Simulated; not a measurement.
## Electronic structure of C in real space

Input file:

```
crystal:
  lattice:
    - [2.5221, 0.0, 0.0]
    - [-1.26105, 2.1842026709, 0.0]
    - [0.0, 0.0, 4.1186]
  atoms:
    - { symbol: C, position: [0.6666666667, 0.3333333333, 0.9375] }
    - { symbol: C, position: [0.3333333333, 0.6666666667, 0.4375] }
    - { symbol: C, position: [0.6666666667, 0.3333333333, 0.5625] }
    - { symbol: C, position: [0.3333333333, 0.6666666667, 0.0625] }
hamiltonian:
  xc:
    exchange: pbe
    correlation: pbe
    exx: { coeff: 0.1, omega: 0.2078699 }
  pseudopotentials: { kind: paw }
kpoints:
  mp_grid: { grid: [7, 7, 4] }
scf:
  occupations: { method: fermi_dirac, width: 0.05 }
output:
  forces: true
  stress: true
  eigenvalues: true
  write_density: true
  write_potential: true
  elf: true
  volumetric_format: npy
```

Launched as:

```sh
dft run input.yaml --threads 2 --pin off --max-ram 5632MiB --backend cpu --events-out ev --progress --plain --runs-dir out
```

Below, planes, directions and counts refer to the conventional cell (a = 2.52 Å, b = 2.52 Å, c = 4.12 Å, α = 90.00°, β = 90.00°, γ = 120.00°).

Space group P6₃/mmc.

All numbers below come from Kohn-Sham DFT of a periodic cell, HSE06 form with a typed share of exact exchange, built-in PAW.

Core electrons are frozen (PAW), and the valence fields are smoothed inside the atomic spheres.

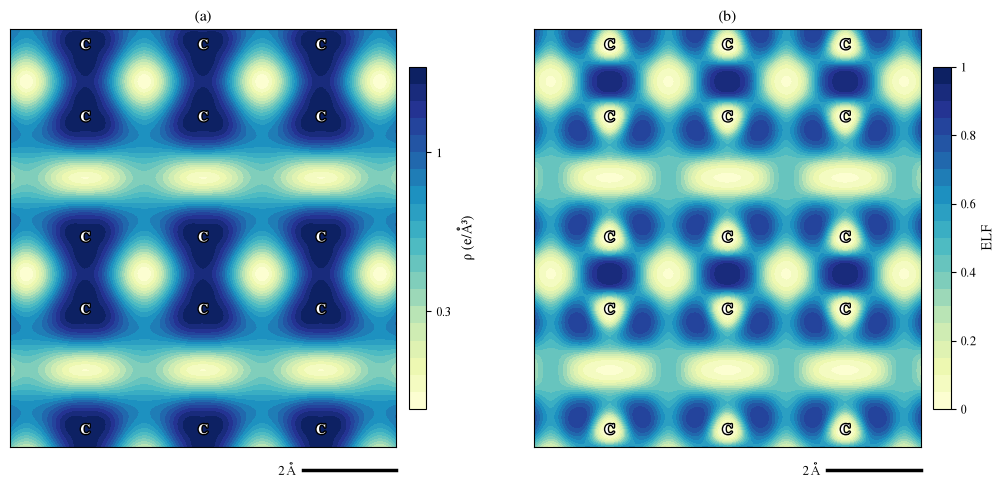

Figure 1. (a) valence charge density (pseudo); (b) electron localisation function on the (100) plane of the conventional cell.

What does the map show?

Answer.
- Atoms in the plane: C.
- Atoms just off the plane (C, 0.7 Å away) can leave unmarked features too.
- C–C (1.54 Å): ρ is about 1.6 e/Å³ halfway; the ELF peaks at about 0.95 between the atoms, as expected for a covalent bond.
- Between the atoms the lowest density in this plane is 0.14 e/Å³.

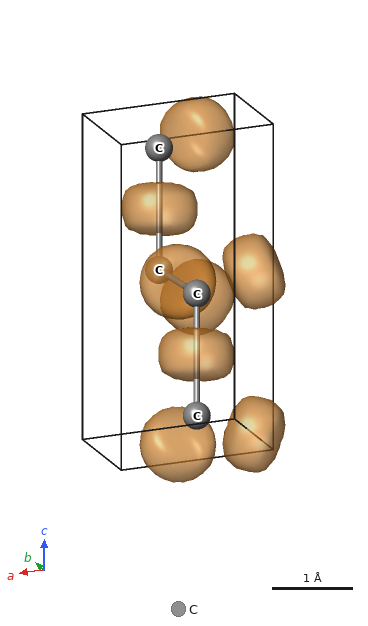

Figure 2. Isosurface of the ELF at 0.75 (orange), seen at an oblique angle. Only the valence region is drawn (cores and ρ < 0.01 e/Å³ removed). Sticks mark near contacts.

Identify the bonds, lone pairs and shells in this picture.

Answer. The surface consists of eight regions between bonded C–C atoms (shared pairs), counted in one cell of 4 atoms. Any copies at cell faces, edges or corners count once.

Metal or insulator at this level of theory?

Answer. It is gapped, with a Kohn–Sham gap of 4.2 eV on the k-point mesh (the band edges may lie off the mesh, which would make the gap smaller).

The run behind this (4 atoms in its input) took 6.7 s on 2 threads of Arm Neoverse V2, with a peak memory of 0.54 GiB. The host was shared, and the program was a development build.
